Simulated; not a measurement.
## Run report: HfOs, single-point calculation

System: HfOs (P4/mmm, 2 atoms in the cell).
Method: DFT r2SCAN, scalar-relativistic, plane waves, PAW, no spin polarisation.

The structure derives from an entry of the Crystallography Open Database. It belongs to a series of runs on one base structure; here: ratio of the length along z to the lengths across it x 1.414, volume and fractional coordinates fixed.

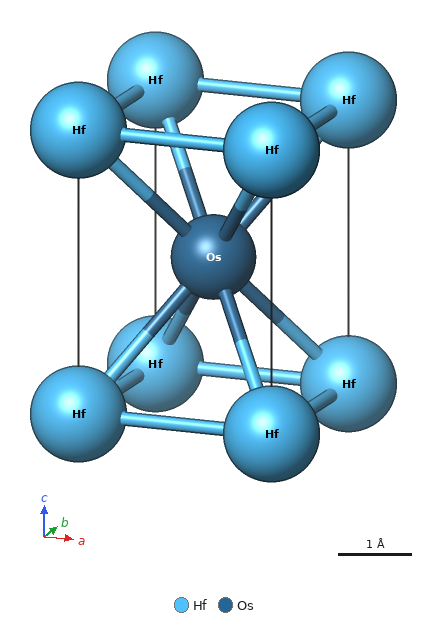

**Figure 1.** The structure (ball-and-stick view of the cell of the calculation, seen slightly off an axis). An atom can appear more than once, as a periodic image. Near neighbours in the periodic cell (some may lie outside the picture): Hf has 4 Hf at 2.89 Å and 8 Os at 2.89 Å; Os has 8 Hf at 2.89 Å and 4 Os at 2.89 Å.

The input:
```yaml
crystal:
  lattice:
    - [2.8857662166, 0.0, 0.0]
    - [0.0, 2.8857662166, 0.0]
    - [0.0, 0.0, 4.0804734302]
  atoms:
    - { symbol: Hf, position: [0.0, 0.0, 0.0] }
    - { symbol: Os, position: [0.5, 0.5, 0.5] }
basis:
  ecutwfc: 500
kpoints:
  mp_grid: { grid: [16, 16, 16] }
hamiltonian:
  xc: r2scan
scf:
  occupations: { method: gaussian, width: 0.15 }
output:
  forces: true
  stress: true
  eigenvalues: true
  write_density: true
  write_potential: true
  elf: true
  volumetric_format: npy
```

Launched with:
```bash
dft run input.yaml --threads 1 --pin off --max-ram 2560MiB --backend cpu --events-out ev --progress --plain --runs-dir out
```

What the program printed:
```
Engine: dft, aarch64-unknown-linux-gnu
Pseudopotentials: kind: paw
Pseudopotential: Hf, paw, valence charge 26, recommended cutoff 500 eV (meta_gga), Hf.paw
Pseudopotential: Os, paw, valence charge 16, recommended cutoff 500 eV (meta_gga), Os.paw
Functional definition: r2SCAN
  parameter k0 = 0.174
  parameter k1 = 0.065
  parameter a1 = 4.9479
  exchange = r2scan_x(k0 = k0, k1 = k1, a1 = a1)
  correlation = r2scan_c
Crystal: 2 atoms, lattice volume = 33.981 Å³
Basis set: ecut = 500 eV, 855 PW (Γ), exchange–correlation on 96×96×120 points (64 copies of the dense FFT grid, shifted against one another)
Bands: 26, of which v1, the nominal top of the filled ones, is band 21 counted from 1 (20 counted from 0)
Symmetry: 16 space group operations
Space group: P4/mmm (ITA 123), of the structure as read, at distance tolerance 3.2e-5 Å
k-points: 405 of 4096
Non-local potential: Hf, projectors of the file, l = 0: 3, l = 1: 2, l = 2: 2, l = 3: 3
Non-local potential: Os, projectors of the file, l = 0: 3, l = 1: 2, l = 2: 2, l = 3: 1
PAW form: soft (Blöchl's): semilocal exchange-correlation on the pseudo side does not see the compensation charge
PAW frozen core: Hf, regenerated for the run's functional (the file was generated under x = pbe(κ = 0.804, μ = 0.2195149727645171), c = pbe(β = 0.06672455060314922))
PAW frozen core: Os, regenerated for the run's functional (the file was generated under x = pbe(κ = 0.804, μ = 0.2195149727645171), c = pbe(β = 0.06672455060314922))
PAW one-centre angular grid: Hf, 974 points (default); XC on 160 Gauss nodes
PAW one-centre angular grid: Os, 590 points (default); XC on 160 Gauss nodes
Initial density: superposition of atomic densities (neutral atoms: chi_scale 0, normalization atom), corrected by the library's trained network
Initial wavefunctions: pseudopotential atomic-orbital guess
Functional: x = r2scan, c = r2scan; τ floored in thin density (d = 2e-4 eV/Å³)
SCF iter   1: F=—  HF=-27130.945545 eV  |F-HF|=—  |Δ(HF+E_count)|=         —  Δρ=1.86e-2  dr2=2.18e-1  dr2_τ=5.92e-2  ethr=1.77e-3  ⟨swp⟩=4.1  Hψ=36577  notcnv=0
preconditioner: auto → Kerker (q_TF=auto, 2.826 Å⁻¹)  [metal: Δε(μ)=0.007 eV  Ē_g=15.732 eV  σ=0.150 eV  W_gap=0.03  n_scr=14 (ndim 8)  ℏωp=36.0 eV  f_vac=0.000  D(μ)=1.95/eV (n_scr^D=20)]
SCF iter   2: F=—  HF=-27130.949785 eV  |F-HF|=—  |Δ(HF+E_count)|=   4.24e-3  Δρ=5.99e-3  dr2=1.13e-2  dr2_τ=1.05e-2  ethr=5.20e-4  ⟨swp⟩=2.0  Hψ=18665  notcnv=0  defer=58
SCF iter   3: F=—  HF=-27130.955527 eV  |F-HF|=—  |Δ(HF+E_count)|=   5.74e-3  Δρ=3.89e-3  dr2=4.13e-3  dr2_τ=1.97e-4  ethr=2.68e-5  ⟨swp⟩=2.0  Hψ=16832  notcnv=0  defer=58
SCF iter   4: F=—  HF=-27130.956714 eV  |F-HF|=—  |Δ(HF+E_count)|=   1.19e-3  Δρ=1.23e-3  dr2=9.40e-4  dr2_τ=2.07e-4  ethr=9.84e-6  ⟨swp⟩=2.9  Hψ=21060  notcnv=0  defer=58
SCF iter   5: F=—  HF=-27130.956522 eV  |F-HF|=—  |Δ(HF+E_count)|=   1.92e-4  Δρ=5.73e-4  dr2=1.05e-4  dr2_τ=7.96e-6  ethr=2.24e-6  ⟨swp⟩=2.0  Hψ=15792  notcnv=0  defer=58
SCF iter   6: F=—  HF=-27130.956532 eV  |F-HF|=—  |Δ(HF+E_count)|=   9.91e-6  Δρ=2.83e-4  dr2=6.61e-5  dr2_τ=5.03e-6  ethr=2.51e-7  ⟨swp⟩=2.0  Hψ=13407  notcnv=0  defer=76
SCF iter   7: F=—  HF=-27130.956521 eV  |F-HF|=—  |Δ(HF+E_count)|=   1.04e-5  Δρ=1.25e-4  dr2=1.28e-5  dr2_τ=8.18e-8  ethr=1.57e-7  ⟨swp⟩=1.2  Hψ=10420  notcnv=0  defer=77
SCF iter   8: F=—  HF=-27130.956521 eV  |F-HF|=—  |Δ(HF+E_count)|=   5.30e-7  Δρ=2.38e-5  dr2=4.36e-7  dr2_τ=3.44e-9  ethr=3.05e-8  ⟨swp⟩=1.8  Hψ=10864  notcnv=0  defer=77
SCF iter   9: F=-27130.956521 eV  HF=-27130.956521 eV  |F-HF|=1.70e-9  |Δ(HF+E_count)|=   1.82e-9  Δρ=3.33e-6  dr2=5.39e-9  dr2_τ=2.08e-10  ethr=2.38e-10  ⟨swp⟩=9.4  Hψ=69178  notcnv=0
SCF 1 converged in 9 iterations: F = -27130.956521 eV  dr2 = 5.39e-9
  greatest PAW one-centre occupation: 1.000 electrons in one spin orbital (limit 2), on the Os atom at site 1 (counted from 0), in its partial waves of l = 0
```

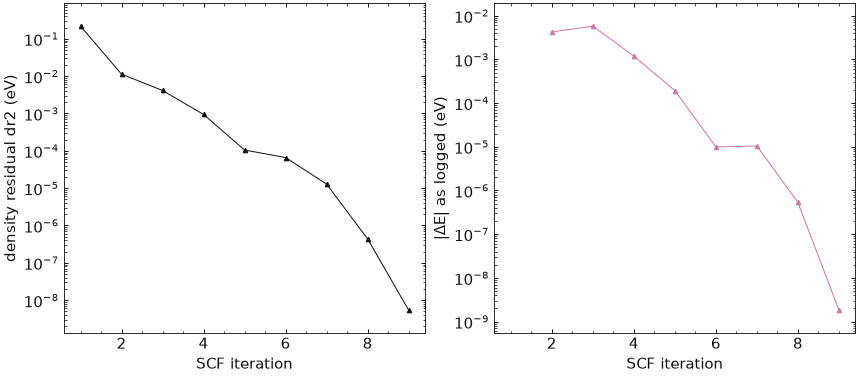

**Figure 2.** Convergence of the self-consistent field: density residual dr2 and size of the energy change against the SCF iteration. The residual falls at every step.

```
SCF converged after 9 iterations
Free energy (F): -27130.956521 eV
Harris-Foulkes:  -27130.956521 eV  (|F-HF|=1.70e-9)
Internal energy: -27130.934297 eV  (E = F + TS)
E sigma→0 (E₀):  -27130.945409 eV
Entropy (-TS):   -0.022224 eV (-11.112 meV/atom)
Fermi energy:    23.224513 eV
--- Per-component energies (eV) ---
  E_band       = 12.146660
  E_kinetic    = 990.978328
  E_local      = -5664.118612  (includes V_loc(G=0)·N_el)
  E_nonlocal   = -1248.944690
  E_hartree    = 2654.843558
  E_xc         = -537.625840
  E_vxc        = -609.553940  (∫ρ·V_xc dr)
  E_paw        = -15992.594554  (= ΣΔE_a)
  E_vpaw       = 1200.996314  (= ΣTr[D̂ρ^β])
  E_aug_tail   = -0.000158  (compensation charges beyond the density's cutoff)
  E_vtau       = 33.104011  (kinetic-family band-sum trace: ∫τ·v_τ [+ j·A + Jᵃ·Aᵃ] dr)
  E_ewald      = -7333.408838
  E_core_change = -0.063491  (= ΣΔE_core)
  E_smearing   = -0.022224  (= −TS)
  E_closure    = 0.000000  (closes the sum)
  Σ components = -27130.956521   (vs F -27130.956521, Δ=0.00e0)
--- Forces (eV/Å), atoms counted from 1 ---
  atom   1  Hf    -0.00000000    -0.00000000     0.00000000
  atom   2  Os     0.00000000     0.00000000     0.00000000
  max |Σ_I F_I| component: 1.58e-30 eV/Å
--- Stress (GPa, compression-positive) ---
       14.185076       0.000000       0.000000
        0.000000      14.185076       0.000000
        0.000000       0.000000     -19.147942
  P = ⅓ Tr σ = 3.0741 GPa (30.741 kbar)
--- Band table (eV; the first three rows and the last of 405) ---
  k-point 0: bands = ["-64.1498", "-40.0720", "-22.9768", "-22.8189", "-22.8189", "-8.0473", "-7.7042", "-7.7042", "11.5394", "11.5401", "11.5401", "11.5778", "11.6190", "11.6286", "11.6286", "14.2534", "17.8850", "18.6578", "22.2230", "22.2230", "23.4205", "24.3812", "26.1616", "26.5005", "30.2099", "30.2099"]
  k-point 1: bands = ["-64.1498", "-40.0720", "-22.9765", "-22.8188", "-22.8188", "-8.0507", "-7.7044", "-7.7044", "11.5389", "11.5400", "11.5400", "11.5772", "11.6189", "11.6285", "11.6285", "14.3126", "17.9082", "18.6800", "22.2474", "22.2474", "23.3674", "24.3871", "25.8283", "26.6058", "30.0462", "30.0462"]
  k-point 2: bands = ["-64.1498", "-40.0721", "-22.9758", "-22.8187", "-22.8187", "-8.0604", "-7.7052", "-7.7052", "11.5378", "11.5399", "11.5399", "11.5757", "11.6186", "11.6283", "11.6283", "14.4885", "17.9727", "18.7452", "22.3189", "22.3189", "23.2156", "24.4040", "25.1927", "26.6073", "29.6279", "29.6279"]
  k-point 404: bands = ["-64.1176", "-39.9317", "-23.1096", "-23.1096", "-22.9063", "-8.6002", "-8.6002", "-7.8619", "11.5254", "11.5254", "11.5555", "11.5949", "11.5949", "11.6262", "11.6318", "19.1390", "20.0734", "20.4865", "20.4865", "22.1202", "22.1202", "22.8001", "26.2608", "27.3955", "31.2295", "32.5444"]
```

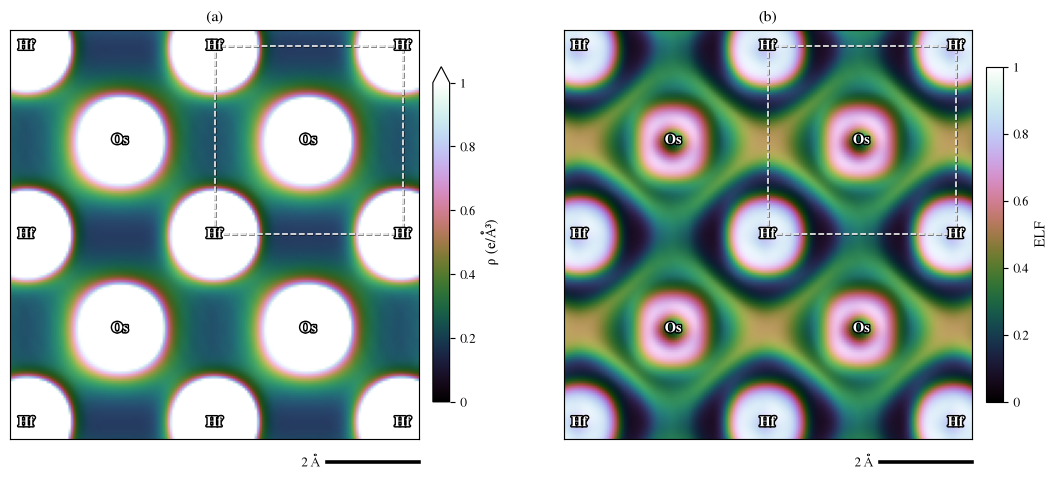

**Figure 3.** (a) valence electron density; (b) ELF on the (11̄0) plane of the conventional cell. Hf–Os (2.89 Å): the density is about 0.32 e/Å³ at the midpoint; the ELF is about 0.35 at the midpoint (no localised pair between them). Away from the nuclei the density in this plane falls to 0.16 e/Å³ at its lowest. The strong features right at Hf and Os lie inside the PAW spheres (semicore, d or f shells) and say nothing about bonding. Core electrons are frozen (PAW), so the fields are smoothed inside the atomic spheres.

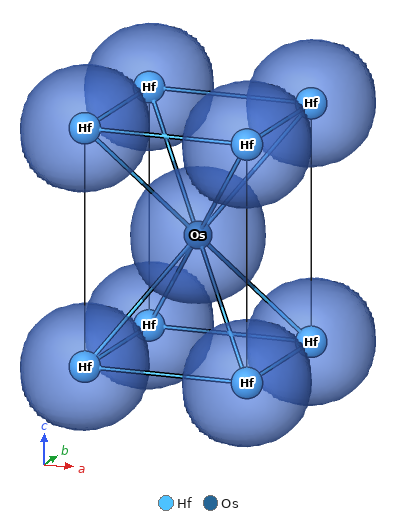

**Figure 4.** Isosurface of the valence charge density (pseudo) at 0.5 e/Å³ (blue), seen slightly off an axis. Sticks mark near contacts. The outline is the cell set on symmetry axes. At this value the density breaks into separate islands; it holds about 85 % of the electrons treated as valence (semicore included). It is pinched off along the Hf–Os (2.89 Å), Os–Os (2.89 Å) and Hf–Hf (2.89 Å) contacts. On the grid the lowest density along these lines, outside the cores, is 0.31 e/Å³ (Hf–Os, 2.89 Å), 0.36 e/Å³ (Os–Os, 2.89 Å) and 0.21 e/Å³ (Hf–Hf, 2.89 Å).

Results in brief:

| quantity | value |
| --- | --- |
| outcome | converged |
| space group (tolerance 0.01 Å) | P4/mmm (123) |
| electrons treated | 42 |
| free energy | −27130.9565 eV |
| Fermi energy | 23.225 eV |
| gap on the k-point mesh | none (metallic) |
| pressure | 3.07 GPa |
| largest force (length of the vector) | under 0.001 eV/Å |
| hardware | 1 thread of Arm Neoverse V2, 24 GiB of memory available, shared host |
| wall time | 49 s |
| peak memory | 0.66 GiB |

Spin–orbit coupling is left out, which matters for Hf and Os.
